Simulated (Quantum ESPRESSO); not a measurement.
System: Ti$_{2}$HSe$_{4}$O (slab).

```yaml
crystal:
  lattice:
    - [7.07200, 0.00000, 0.00000]
    - [-3.53600, 6.12453, 0.00000]
    - [0.00000, 0.00000, 22.74594]
  atoms:
    - { symbol: Se, position: [0.33333, 0.16667, 0.35171] }
    - { symbol: Se, position: [0.33333, 0.66667, 0.35171] }
    - { symbol: Se, position: [0.83333, 0.16667, 0.35171] }
    - { symbol: Se, position: [0.83333, 0.66667, 0.35171] }
    - { symbol: Ti, position: [0.00000, 0.00000, 0.41907] }
    - { symbol: Ti, position: [0.00000, 0.50000, 0.41907] }
    - { symbol: Ti, position: [0.50000, 0.00000, 0.41907] }
    - { symbol: Ti, position: [0.50000, 0.50000, 0.41907] }
    - { symbol: Se, position: [0.16667, 0.33333, 0.48644] }
    - { symbol: Se, position: [0.16667, 0.83333, 0.48644] }
    - { symbol: Se, position: [0.66667, 0.33333, 0.48644] }
    - { symbol: Se, position: [0.66667, 0.83333, 0.48644] }
    - { symbol: O, position: [0.65037, 0.88269, 0.67260] }
    - { symbol: O, position: [0.66560, 0.86776, 0.60865] }
    - { symbol: H, position: [0.53187, 0.73286, 0.68126] }
    - { symbol: H, position: [0.80492, 0.86723, 0.60541] }
```

These are results of Kohn-Sham DFT of a periodic cell, PBEsol, GBRV 1.5 PBEsol (Quantum ESPRESSO), not measurements.

Question: What will maps of the valence pseudo-density show?

Answer: O–O (1.47 Å): ρ is about 1.8 e/Å³ halfway.
Ti–Se (2.55 Å): the density is about 0.42 e/Å³ at the midpoint.

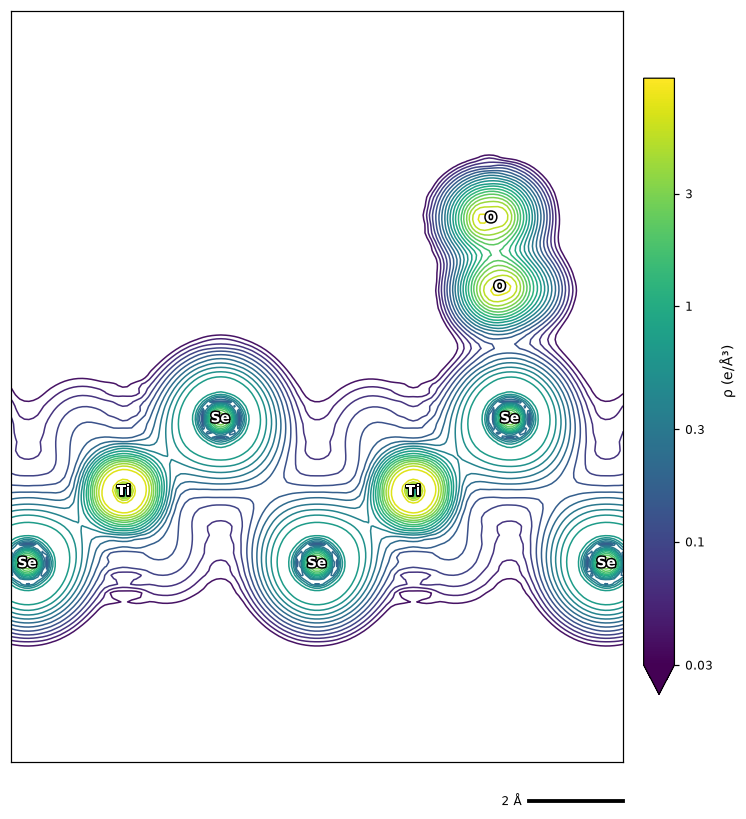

Computed valence pseudo-density on the (110) plane of the calculation cell, a cut from vacuum to vacuum. 

Core electrons are replaced by pseudopotentials, and the valence fields are smoothed inside the atomic spheres.

The Quantum ESPRESSO run behind this took 3.5 min of wall time on 4 MPI ranks of Arm Neoverse V2. The host was shared with other jobs, which can slow a run. The version of Quantum ESPRESSO was 7.5.
